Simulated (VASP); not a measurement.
## KMgF3: energy above the fitted minimum against volume, fitted and tested on a withheld row

System: KMgF3, 1 K, 1 Mg and 3 F in the cell, space group Pm-3m. From the study “KMgF3: structure and properties in VASP”.

Method: MS2; plane waves and PAW (K_sv, Mg, F); Birch-Murnaghan fit, MS2; plane waves and PAW (VASP 6.6.1). Semilocal functionals usually underestimate gaps. No search among competing phases was made, and a listed structure need not be the one stable at ambient conditions. All values are for a static lattice at zero temperature.

The table, with one value held back:

| volume (Å³/atom) | energy above the fitted minimum (eV/atom) |
| --- | --- |
| 11.88 | 0.01360 |
| 12.133 | 0.00618 |
| 12.386 | 0.00174 |
| 12.639 | 0.00002 |
| 12.892 | ? |
| 13.144 | 0.00373 |
| 13.397 | 0.00865 |

Fit the rows given and predict the energy above the fitted minimum at volume = 12.892 Å³/atom.

**Law.** Energy against volume follows the Birch–Murnaghan form, which is a polynomial in the Eulerian strain: third order, a cubic in t = (V/12.639)^(−2/3) − 1. In symbols, E = c0 + c1 t + c2 t² + c3 t³, with energy above the fitted minimum in eV/atom.

**Fit.** Least squares on 6 rows gives c0 = 3.4184e-5, c1 = 0.0329962, c2 = 6.83227 and c3 = 0.550916.

| volume (Å³/atom) | t | computed | fit | computed − fit |
| --- | --- | --- | --- | --- |
| 11.88 | 0.042151 | 0.01360 | 0.013605 | -0.000005 |
| 12.133 | 0.027613 | 0.00618 | 0.006166 | 0.000014 |
| 12.386 | 0.013572 | 0.00174 | 0.001742 | -0.000002 |
| 12.639 | 0 | 0.00002 | 0.000034 | -0.000014 |
| 13.144 | -0.025781 | 0.00373 | 0.003715 | 0.000015 |
| 13.397 | -0.038085 | 0.00865 | 0.008657 | -0.000007 |

The slope vanishes at t = -0.002415, so the minimum lies at V = 12.639 × (1 + t)^(−3/2) = 12.68 Å³/atom. There B = V d²E/dV² = (4/9)(1 + t)² (d²E/dt²) / V = 76.3 GPa.

**Prediction.** At volume = 12.892 Å³/atom, t = -0.013126, so the law predicts 0.000777 eV/atom. The computed value is 0.00080 eV/atom, 0.000023 above the prediction. The row lies between fitted rows, so this is an interpolation. The miss is 2.1 times the rms residual of the fit, 0.000011.

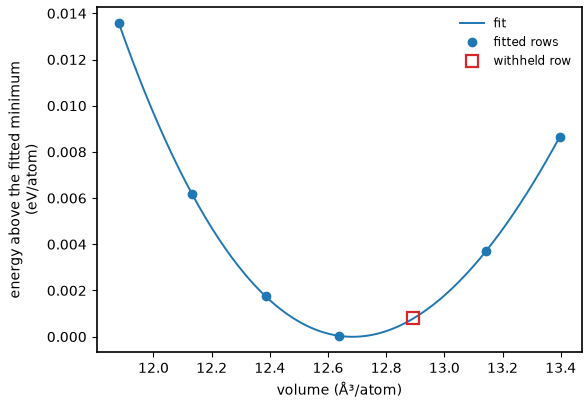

The rows, the fitted law and the withheld row.

Measured cost of this study's runs, whether or not they are used above (VASP, MS2, KMgF3, 5 atoms), all on 2 MPI ranks of AMD EPYC 9R45 (Zen 5), shared host:

| run | k-mesh | cutoff | runs | wall time |
| --- | --- | --- | --- | --- |
| cell relaxation | 6×6×6 | 520 eV | 1 | 41 s |
| SCF | 6×6×6 | 520 eV | 5 | 27 to 28 s each |
| SCF and bands | 6×6×6 | 520 eV | 1 | 97 s |
| SCF and DOS | 8×8×8 | 520 eV | 1 | 62 s |
| finite displacements and strains | 6×6×6 | 560 eV | 1 | 14 min |

[Hosts, paths, dates, database ids (printed as entryN), source tags and the programs' standing remarks are cut or masked in the printed files.]

[A measured line is paired with the nearest computed mode of its activity, which favours agreement.]

[In band tables of VASP the shares of atoms and orbitals are scaled to a sum of 1 inside the atoms' spheres.]
